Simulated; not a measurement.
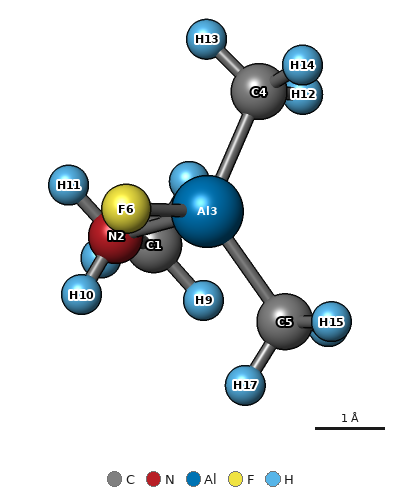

The structure as given in the input (ball-and-stick view, seen at a tilt; atoms are numbered from 1 in the order of the input). Sticks mark near contacts. Bond lengths as drawn: Al–C 1.97 Å, Al–F 1.69 Å, Al–N 2.05 Å, C–H 1.09 to 1.10 Å, C–N 1.47 Å and H–N 1.02 Å.

Run report: C3H11AlFN, molecular dynamics (part 1 of 2)

The run: molecular dynamics of C3H11AlFN, SMILES C[NH2+][Al-]([CH3])([CH3])[F]. Method and program: UKS r2SCAN-d3bj/def2-SVP.

The geometry comes from this level: PBE0-D4/def2-TZVP. Figures and captions count atoms from 1; the log counts them from 0 in places.

## The input
```yaml
crystal:
  periodic: [false, false, false]
  atoms:
    - {symbol: C, position_ang: [0.128978, -1.965648, -0.371307]}
    - {symbol: N, position_ang: [-0.105434, -0.767517, -1.187904]}
    - {symbol: Al, position_ang: [-0.123144, 1.021479, -0.195752]}
    - {symbol: C, position_ang: [1.699477, 1.152389, 0.530373]}
    - {symbol: C, position_ang: [-1.665413, 0.851442, 1.012066]}
    - {symbol: F, position_ang: [-0.403970, 1.928487, -1.591180]}
    - {symbol: H, position_ang: [1.091733, -1.868348, 0.129266]}
    - {symbol: H, position_ang: [0.124366, -2.881672, -0.965432]}
    - {symbol: H, position_ang: [-0.646302, -2.029818, 0.391463]}
    - {symbol: H, position_ang: [-0.995468, -0.833252, -1.673464]}
    - {symbol: H, position_ang: [0.601200, -0.683972, -1.913128]}
    - {symbol: H, position_ang: [1.892436, 0.427255, 1.328992]}
    - {symbol: H, position_ang: [2.474277, 1.014885, -0.232317]}
    - {symbol: H, position_ang: [1.872512, 2.141715, 0.967492]}
    - {symbol: H, position_ang: [-1.876730, 1.805016, 1.507871]}
    - {symbol: H, position_ang: [-1.500899, 0.120804, 1.812051]}
    - {symbol: H, position_ang: [-2.586520, 0.566355, 0.491312]}
basis:
  gaussian: {orbitals: def2-SVP}
magnetization: {spin_polarized: true, initial_magnetization: 0}
hamiltonian: {xc: {name: r2SCAN}, dispersion: d3bj}
md: {timestep: 0.5 fs, n_steps: 20, ensemble: nve, temperature: 300, initial_velocities: maxwell_boltzmann, seed: 9}
```

Run on 4 threads of Arm Neoverse V2, 23 GiB of memory available, shared host.

Run as:
```bash
dft run in.yaml --threads 4 --pin off --events-out ev --progress --plain --max-ram 11315MiB
```

## Log
```
Warning: the engine holds no damping parameters fitted to this dispersion correction and functional, so the run takes those fitted to r2scan beside the three-body term, which d3bj leaves out (hamiltonian.dispersion, under Limitations)
Functional definition: r2SCAN
  name "r2SCAN"
  cite "Furness, Kaplan, Ning, Perdew & Sun, J. Phys. Chem. Lett. 11, 8208 (2020) doi:10.1021/acs.jpclett.0c02405"
  cite "Furness, Kaplan, Ning, Perdew & Sun, J. Phys. Chem. Lett. 11, 9248 (2020) doi:10.1021/acs.jpclett.0c03077"
  parent r2scan
  parameter k0 = 0.174
  parameter k1 = 0.065
  parameter a1 = 4.9479
  exchange = r2scan_x(k0 = k0, k1 = k1, a1 = a1)
  correlation = r2scan_c
1625 factors; their error is unknown
mean field evaluation 1: about -14067.6105 eV, gradient 6.3e1 eV
mean field evaluation 2: about -14055.0483 eV, gradient 7.9e1 eV
mean field evaluation 4: about -14085.3030 eV, gradient 3.9e0 eV
mean field evaluation 8: about -14085.3763 eV, gradient 1.0e-1 eV
mean field evaluation 16: about -14085.3006 eV, gradient 1.1e-4 eV
mean field -14085.30058097 eV, -517.6252489908 hartree, gradient 1.4e-5 eV, S^2 0.000000; 0 other end points of the search recorded, 0 dependent functions left out
the calculation of the forces begins
reference -14085.30059590 eV, -517.6252495395 hartree; 29, 29 occupied and 114, 114 virtual orbitals, 1625 factors
md step     0: t =     0.00 fs  T =   300.0 K  F+E_penalty+E_count = -14085.40837471 eV  E_kin = 0.581670 eV  conserved = -14084.82670471 eV  (33 SCF iters)
these checks for a lower state are left out or cut short: starts, cluster_reference, orbital_swaps, neighbouring_geometries, increment
1625 factors; their error is unknown
mean field -14085.29429355 eV, -517.6250179328 hartree, gradient 8.3e-6 eV, S^2 0.000000; 0 other end points of the search recorded, 0 dependent functions left out
[... from here on the field's lines of each further geometry are left out, up to the last ...]
md step     1: t =     0.50 fs  T =   297.0 K  F+E_penalty+E_count = -14085.40198527 eV  E_kin = 0.575792 eV  conserved = -14084.82619360 eV  (35 SCF iters)
md step     2: t =     1.00 fs  T =   272.1 K  F+E_penalty+E_count = -14085.35260792 eV  E_kin = 0.527665 eV  conserved = -14084.82494315 eV  (35 SCF iters)
md step     3: t =     1.50 fs  T =   234.7 K  F+E_penalty+E_count = -14085.27851453 eV  E_kin = 0.454999 eV  conserved = -14084.82351550 eV  (35 SCF iters)
md step     4: t =     2.00 fs  T =   195.5 K  F+E_penalty+E_count = -14085.20146480 eV  E_kin = 0.379136 eV  conserved = -14084.82232857 eV  (35 SCF iters)
md step     5: t =     2.50 fs  T =   164.2 K  F+E_penalty+E_count = -14085.13999727 eV  E_kin = 0.318397 eV  conserved = -14084.82160018 eV  (35 SCF iters)
md step     6: t =     3.00 fs  T =   146.6 K  F+E_penalty+E_count = -14085.10570157 eV  E_kin = 0.284312 eV  conserved = -14084.82138937 eV  (35 SCF iters)
md step     7: t =     3.50 fs  T =   144.6 K  F+E_penalty+E_count = -14085.10201737 eV  E_kin = 0.280353 eV  conserved = -14084.82166457 eV  (35 SCF iters)
md step     8: t =     4.00 fs  T =   155.9 K  F+E_penalty+E_count = -14085.12460326 eV  E_kin = 0.302251 eV  conserved = -14084.82235238 eV  (35 SCF iters)
md step     9: t =     4.50 fs  T =   175.0 K  F+E_penalty+E_count = -14085.16256035 eV  E_kin = 0.339220 eV  conserved = -14084.82334036 eV  (35 SCF iters)
md step    10: t =     5.00 fs  T =   193.9 K  F+E_penalty+E_count = -14085.20045163 eV  E_kin = 0.376019 eV  conserved = -14084.82443223 eV  (34 SCF iters)
md step    11: t =     5.50 fs  T =   204.4 K  F+E_penalty+E_count = -14085.22169322 eV  E_kin = 0.396393 eV  conserved = -14084.82530044 eV  (35 SCF iters)
md step    12: t =     6.00 fs  T =   200.3 K  F+E_penalty+E_count = -14085.21383408 eV  E_kin = 0.388305 eV  conserved = -14084.82552914 eV  (34 SCF iters)
md step    13: t =     6.50 fs  T =   180.5 K  F+E_penalty+E_count = -14085.17480814 eV  E_kin = 0.349971 eV  conserved = -14084.82483758 eV  (35 SCF iters)
md step    14: t =     7.00 fs  T =   151.3 K  F+E_penalty+E_count = -14085.11669742 eV  E_kin = 0.293292 eV  conserved = -14084.82340511 eV  (35 SCF iters)
md step    15: t =     7.50 fs  T =   124.0 K  F+E_penalty+E_count = -14085.06245867 eV  E_kin = 0.240516 eV  conserved = -14084.82194282 eV  (35 SCF iters)
md step    16: t =     8.00 fs  T =   110.3 K  F+E_penalty+E_count = -14085.03503327 eV  E_kin = 0.213791 eV  conserved = -14084.82124260 eV  (35 SCF iters)
md step    17: t =     8.50 fs  T =   115.5 K  F+E_penalty+E_count = -14085.04550324 eV  E_kin = 0.223916 eV  conserved = -14084.82158759 eV  (34 SCF iters)
md step    18: t =     9.00 fs  T =   137.2 K  F+E_penalty+E_count = -14085.08866322 eV  E_kin = 0.265996 eV  conserved = -14084.82266716 eV  (34 SCF iters)
md step    19: t =     9.50 fs  T =   166.9 K  F+E_penalty+E_count = -14085.14748266 eV  E_kin = 0.323549 eV  conserved = -14084.82393407 eV  (35 SCF iters)
the calculation of the forces begins
reference -14085.09490734 eV, -517.6176906246 hartree; 29, 29 occupied and 114, 114 virtual orbitals, 1625 factors
1625 factors; their error is unknown
mean field evaluation 192: about -14085.0949 eV, gradient 2.1e-2 eV
mean field -14085.09489235 eV, -517.6176900736 hartree, gradient 1.3e-5 eV, S^2 0.000000; 1 other end points of the search recorded, 0 dependent functions left out
the calculation of the forces begins
reference -14085.09490734 eV, -517.6176906246 hartree; 29, 29 occupied and 114, 114 virtual orbitals, 1625 factors
md step    20: t =    10.00 fs  T =   194.2 K  F+E_penalty+E_count = -14085.20153010 eV  E_kin = 0.376616 eV  conserved = -14084.82491435 eV  (34 SCF iters)
```

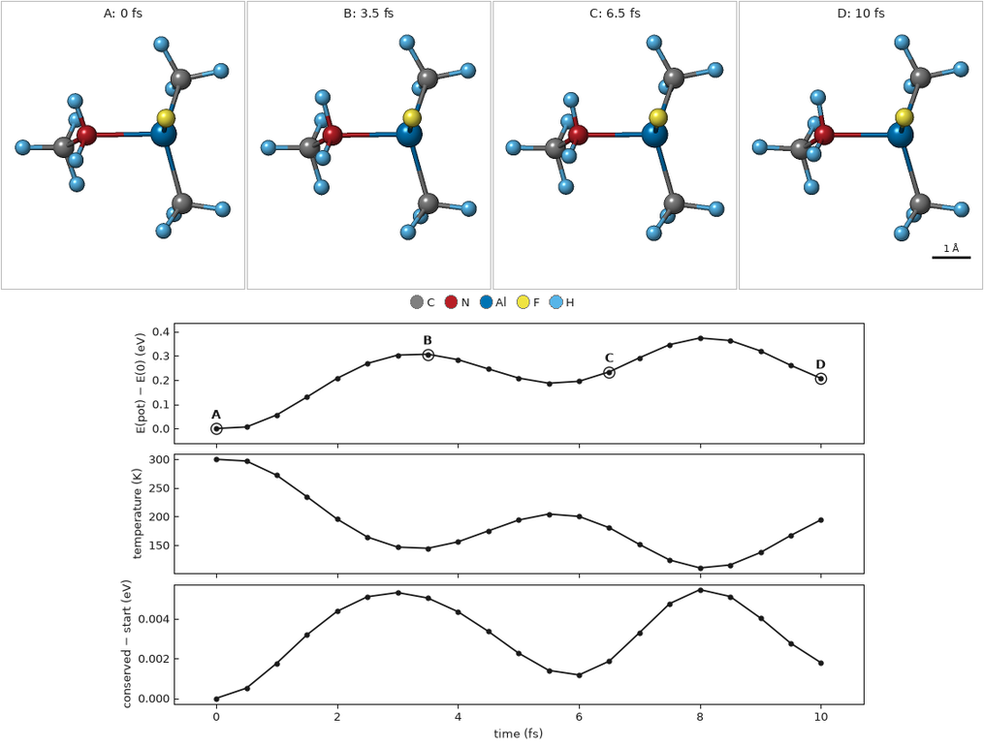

Frames of the molecular dynamics (ball-and-stick, seen at a tilt) above the curves, on which the letters mark them. The trajectory kept here has 21 frames over 10 fs. The temperature starts at 300 K, ranges from 110 to 300 K and averages 162 K over the second half. The potential energy ends 0.207 eV above its first value. The conserved quantity stays within 0.0055 eV. After an unweighted best fit of the last frame on the first, the root-mean-square displacement is 0.10 Å, and H10 has moved furthest (0.18 Å).

```
Total energy: -14085.20154509 eV, -517.6216094896 hartree
Atom 0 at     0.090400    -1.999400    -0.358203 Å, force    -0.111593     0.463248    -1.178217 eV/Å
Atom 1 at    -0.097442    -0.774462    -1.199400 Å, force     1.456008     0.099179     0.762506 eV/Å
Atom 2 at    -0.148857     0.997231    -0.209674 Å, force     0.646383     0.742900     0.513136 eV/Å
Atom 3 at     1.731957     1.209617     0.527207 Å, force    -1.070255     0.321780    -0.420392 eV/Å
Atom 4 at    -1.660671     0.837956     1.045165 Å, force    -0.117351     0.822592    -0.646293 eV/Å
Atom 5 at    -0.386181     1.954150    -1.605156 Å, force    -0.121940    -0.255417     0.095744 eV/Å
Atom 6 at     1.012854    -1.883703     0.209155 Å, force     0.211012     0.100779     0.183694 eV/Å
Atom 7 at     0.148569    -2.917845    -0.956461 Å, force     0.051340    -0.035998    -0.144394 eV/Å
Atom 8 at    -0.741639    -2.091140     0.319576 Å, force    -0.554050     0.034151     0.533383 eV/Å
Atom 9 at    -0.892809    -0.742855    -1.818397 Å, force    -0.586154    -0.465457    -0.336146 eV/Å
Atom 10 at     0.737305    -0.605876    -1.782218 Å, force    -0.331497    -0.255695     0.002112 eV/Å
Atom 11 at     1.939006     0.474012     1.277367 Å, force     0.167570    -1.063513     0.905824 eV/Å
Atom 12 at     2.523413     1.086262    -0.206432 Å, force     0.414522     0.034529    -0.584686 eV/Å
Atom 13 at     1.954801     2.145092     1.062133 Å, force    -0.219945     0.310391    -0.180531 eV/Å
Atom 14 at    -1.854121     1.793485     1.574054 Å, force    -0.062964     0.005626    -0.288972 eV/Å
Atom 15 at    -1.510195     0.154801     1.850444 Å, force     0.470491    -1.020690     1.020653 eV/Å
Atom 16 at    -2.608496     0.509551     0.597889 Å, force    -0.241577     0.161595    -0.237419 eV/Å
Dipole moment:     0.051659    -1.209282    -0.228345 e Å
```

## Trajectory as extended XYZ (Å, eV, eV/Å), 21 frames, from step=0 to step=20
```
17
Properties=species:S:1:pos:R:3:forces:R:3 step=0 time_fs=0.0 energy=-14085.40838 temperature=300.0
C     0.1290   -1.9656   -0.3713   -0.0308   0.1192  -0.1336
N    -0.1054   -0.7675   -1.1879    0.0488   0.0343   0.3493
Al   -0.1231    1.0215   -0.1958    0.0492  -0.0374   0.3211
C     1.6995    1.1524    0.5304   -0.3314  -0.0811  -0.1586
C    -1.6654    0.8514    1.0121    0.2829  -0.0264  -0.2467
F    -0.4040    1.9285   -1.5912   -0.0633   0.2075  -0.3147
H     1.0917   -1.8683    0.1293    0.2778   0.0250   0.1550
H     0.1244   -2.8817   -0.9654    0.0023  -0.2819  -0.1577
H    -0.6463   -2.0298    0.3915   -0.2202  -0.0209   0.2300
H    -0.9955   -0.8333   -1.6735   -0.2936  -0.0115  -0.1963
H     0.6012   -0.6840   -1.9131    0.2207   0.0364  -0.2736
H     1.8924    0.4273    1.3290    0.0892  -0.1872   0.2411
H     2.4743    1.0149   -0.2323    0.2350  -0.0352  -0.2096
H     1.8725    2.1417    0.9675    0.0602   0.2727   0.1303
H    -1.8767    1.8050    1.5079   -0.0673   0.2609   0.1496
H    -1.5009    0.1208    1.8121    0.0149  -0.1947   0.2510
H    -2.5865    0.5664    0.4913   -0.2745  -0.0795  -0.1368
17
Properties=species:S:1:pos:R:3:forces:R:3 step=1 time_fs=0.5 energy=-14085.40199 temperature=297.0
C     0.1283   -1.9673   -0.3707   -0.3126   0.1825   0.0997
N    -0.1067   -0.7685   -1.1878    0.7877   0.1726  -0.1763
Al   -0.1248    1.0201   -0.1969    0.1101  -0.0334   0.3565
C     1.7008    1.1569    0.5293   -0.1299  -0.6148   0.0460
C    -1.6655    0.8529    1.0124    0.4236  -0.6992   0.1045
F    -0.4030    1.9297   -1.5916   -0.0709   0.1909  -0.3066
H     1.0913   -1.8717    0.1324    0.2142   0.0497   0.1520
H     0.1246   -2.8816   -0.9613    0.0079  -0.3733  -0.2443
H    -0.6609   -2.0358    0.3914    0.0440   0.0181   0.0275
H    -0.9912   -0.8200   -1.6829   -0.3259  -0.0887  -0.2157
H     0.6233   -0.6763   -1.9182   -0.4092  -0.0508   0.3223
H     1.8990    0.4222    1.3413   -0.0191   0.1306  -0.1783
H     2.4815    1.0148   -0.2369    0.0731   0.0129  -0.0324
H     1.8770    2.1361    0.9771    0.0869   0.4296   0.1443
H    -1.8693    1.7967    1.5123   -0.1637   0.5134   0.2427
H    -1.5042    0.1116    1.8290   -0.0209   0.1858  -0.2008
H    -2.5859    0.5563    0.4973   -0.2954  -0.0260  -0.1412
17
Properties=species:S:1:pos:R:3:forces:R:3 step=2 time_fs=1.0 energy=-14085.35261 temperature=272.1
C     0.1275   -1.9689   -0.3700   -0.5608   0.2183   0.3069
N    -0.1078   -0.7694   -1.1877    1.3755   0.3000  -0.6117
Al   -0.1264    1.0188   -0.1979    0.1705  -0.0270   0.3881
C     1.7020    1.1614    0.5283    0.0657  -1.0613   0.2174
C    -1.6654    0.8543    1.0128    0.5108  -1.2811   0.3972
F    -0.4020    1.9309   -1.5921   -0.0781   0.1731  -0.2964
H     1.0915   -1.8749    0.1360    0.1316   0.0714   0.1369
H     0.1249   -2.8824   -0.9577    0.0138  -0.4333  -0.3090
H    -0.6753   -2.0417    0.3915    0.2966   0.0572  -0.1600
H    -0.9877   -0.8070   -1.6928   -0.3086  -0.1602  -0.2055
H     0.6445   -0.6687   -1.9226   -0.9409  -0.1339   0.7999
H     1.9055    0.4174    1.3531   -0.1164   0.4027  -0.5457
H     2.4889    1.0147   -0.2415   -0.0869   0.0618   0.1415
H     1.8818    2.1315    0.9871    0.1070   0.5441   0.1434
H    -1.8623    1.7896    1.5174   -0.2487   0.7238   0.3186
H    -1.5076    0.1029    1.8454   -0.0420   0.5089  -0.5919
H    -2.5859    0.5462    0.5029   -0.2890   0.0355  -0.1297
17
Properties=species:S:1:pos:R:3:forces:R:3 step=3 time_fs=1.5 energy=-14085.27851 temperature=234.7
C     0.1267   -1.9704   -0.3693   -0.7624   0.2209   0.4663
N    -0.1086   -0.7702   -1.1877    1.7863   0.4104  -0.9458
Al   -0.1279    1.0174   -0.1990    0.2291  -0.0162   0.4164
C     1.7033    1.1656    0.5273    0.2421  -1.3942   0.3595
C    -1.6653    0.8554    1.0132    0.5410  -1.7340   0.6334
F    -0.4010    1.9322   -1.5926   -0.0848   0.1538  -0.2842
H     1.0919   -1.8780    0.1398    0.0361   0.0899   0.1120
H     0.1252   -2.8842   -0.9549    0.0200  -0.4538  -0.3462
H    -0.6890   -2.0475    0.3911    0.5197   0.0944  -0.3176
H    -0.9849   -0.7943   -1.7032   -0.2430  -0.2264  -0.1632
H     0.6633   -0.6615   -1.9250   -1.3482  -0.2069   1.1441
H     1.9118    0.4136    1.3637   -0.1986   0.6158  -0.8449
H     2.4961    1.0148   -0.2458   -0.2323   0.1088   0.2987
H     1.8867    2.1282    0.9974    0.1168   0.6047   0.1208
H    -1.8559    1.7843    1.5232   -0.3166   0.8664   0.3620
H    -1.5110    0.0953    1.8605   -0.0475   0.7617  -0.9064
H    -2.5867    0.5362    0.5083   -0.2577   0.1045  -0.1049
17
Properties=species:S:1:pos:R:3:forces:R:3 step=4 time_fs=2.0 energy=-14085.20147 temperature=195.5
C     0.1256   -1.9719   -0.3685   -0.9113   0.1882   0.5645
N    -0.1092   -0.7710   -1.1879    2.0243   0.5008  -1.1830
Al   -0.1295    1.0161   -0.2000    0.2850   0.0005   0.4421
C     1.7046    1.1695    0.5263    0.3903  -1.6031   0.4811
C    -1.6651    0.8561    1.0138    0.5175  -2.0359   0.8248
F    -0.4000    1.9335   -1.5932   -0.0909   0.1331  -0.2702
H     1.0924   -1.8808    0.1439   -0.0651   0.1052   0.0802
H     0.1256   -2.8871   -0.9529    0.0267  -0.4307  -0.3534
H    -0.7015   -2.0530    0.3900    0.7006   0.1280  -0.4364
H    -0.9827   -0.7822   -1.7140   -0.1382  -0.2883  -0.0913
H     0.6790   -0.6548   -1.9247   -1.6267  -0.2666   1.3605
H     1.9176    0.4113    1.3722   -0.2636   0.7660  -1.0701
H     2.5028    1.0152   -0.2494   -0.3538   0.1516   0.4290
H     1.8920    2.1264    1.0080    0.1136   0.6072   0.0723
H    -1.8502    1.7810    1.5299   -0.3634   0.9233   0.3607
H    -1.5146    0.0896    1.8733   -0.0387   0.9417  -1.1401
H    -2.5881    0.5264    0.5134   -0.2063   0.1792  -0.0708
17
Properties=species:S:1:pos:R:3:forces:R:3 step=5 time_fs=2.5 energy=-14085.14000 temperature=164.2
C     0.1244   -1.9734   -0.3675   -1.0064   0.1228   0.5952
N    -0.1094   -0.7717   -1.1883    2.1077   0.5698  -1.3288
Al   -0.1310    1.0147   -0.2010    0.3371   0.0243   0.4658
C     1.7060    1.1731    0.5255    0.5042  -1.6907   0.5894
C    -1.6647    0.8565    1.0145    0.4486  -2.1812   0.9838
F    -0.3990    1.9348   -1.5938   -0.0963   0.1108  -0.2546
H     1.0928   -1.8834    0.1483   -0.1648   0.1174   0.0451
H     0.1260   -2.8911   -0.9518    0.0339  -0.3655  -0.3317
H    -0.7123   -2.0583    0.3879    0.8316   0.1566  -0.5114
H    -0.9808   -0.7708   -1.7250   -0.0085  -0.3463   0.0029
H     0.6908   -0.6487   -1.9211   -1.7803  -0.3113   1.4603
H     1.9227    0.4108    1.3782   -0.3111   0.8541  -1.2213
H     2.5086    1.0159   -0.2520   -0.4448   0.1882   0.5257
H     1.8976    2.1260    1.0187    0.0966   0.5544  -0.0026
H    -1.8454    1.7799    1.5375   -0.3880   0.8882   0.3088
H    -1.5182    0.0862    1.8835   -0.0177   1.0516  -1.2945
H    -2.5900    0.5171    0.5183   -0.1418   0.2567  -0.0321
17
Properties=species:S:1:pos:R:3:forces:R:3 step=6 time_fs=3.0 energy=-14085.10570 temperature=146.6
C     0.1230   -1.9749   -0.3665   -1.0492   0.0321   0.5583
N    -0.1093   -0.7723   -1.1889    2.0570   0.6155  -1.3840
Al   -0.1325    1.0134   -0.2019    0.3847   0.0558   0.4882
C     1.7075    1.1764    0.5248    0.5790  -1.6682   0.6873
C    -1.6643    0.8564    1.0154    0.3457  -2.1778   1.1159
F    -0.3981    1.9361   -1.5944   -0.1010   0.0869  -0.2376
H     1.0927   -1.8857    0.1527   -0.2559   0.1267   0.0100
H     0.1265   -2.8959   -0.9514    0.0413  -0.2646  -0.2851
H    -0.7212   -2.0631    0.3845    0.9080   0.1791  -0.5410
H    -0.9790   -0.7602   -1.7360    0.1289  -0.4004   0.1095
H     0.6983   -0.6433   -1.9141   -1.8126  -0.3394   1.4532
H     1.9271    0.4124    1.3812   -0.3413   0.8829  -1.3006
H     2.5133    1.0171   -0.2533   -0.5013   0.2174   0.5845
H     1.9033    2.1269    1.0295    0.0666   0.4564  -0.1002
H    -1.8415    1.7810    1.5458   -0.3918   0.7684   0.2084
H    -1.5219    0.0853    1.8905    0.0134   1.0957  -1.3731
H    -2.5922    0.5083    0.5231   -0.0715   0.3336   0.0064
```

The run behind this (17 atoms in its input) took 1.9 min on 4 threads of Arm Neoverse V2. The machine was shared, and the program was a development build.
